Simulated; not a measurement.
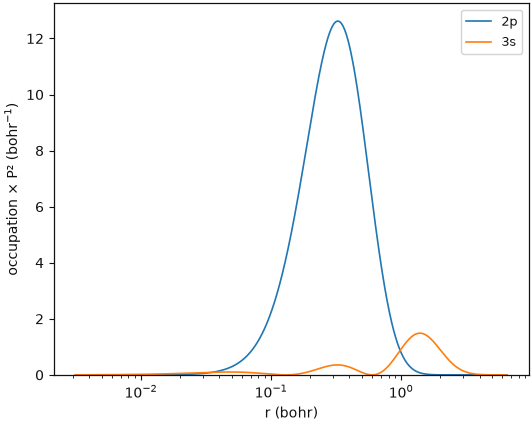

S⁺ (Z = 16, 15 electrons); electrons: [Ne] 3s2 3p3. Level of theory: scalar-relativistic Kohn-Sham, PBE, spin-unpolarised, spherical densities, finite nucleus. Computed with the in-house radial solver.

The plot shows the radial probability densities P² of 2p and 3s, each times its occupation.

### Describe it and give its main numbers.

2p: outer maximum at 0.326 bohr, ⟨r⟩ = 0.442 bohr, 0 nodes, eigenvalue −168.3 eV; 3s: outer maximum at 1.39 bohr, ⟨r⟩ = 1.64 bohr, 2 nodes, eigenvalue −27.6 eV.

Time and hardware: the run behind this needed 0.08 s of wall time on one thread (processor not recorded).
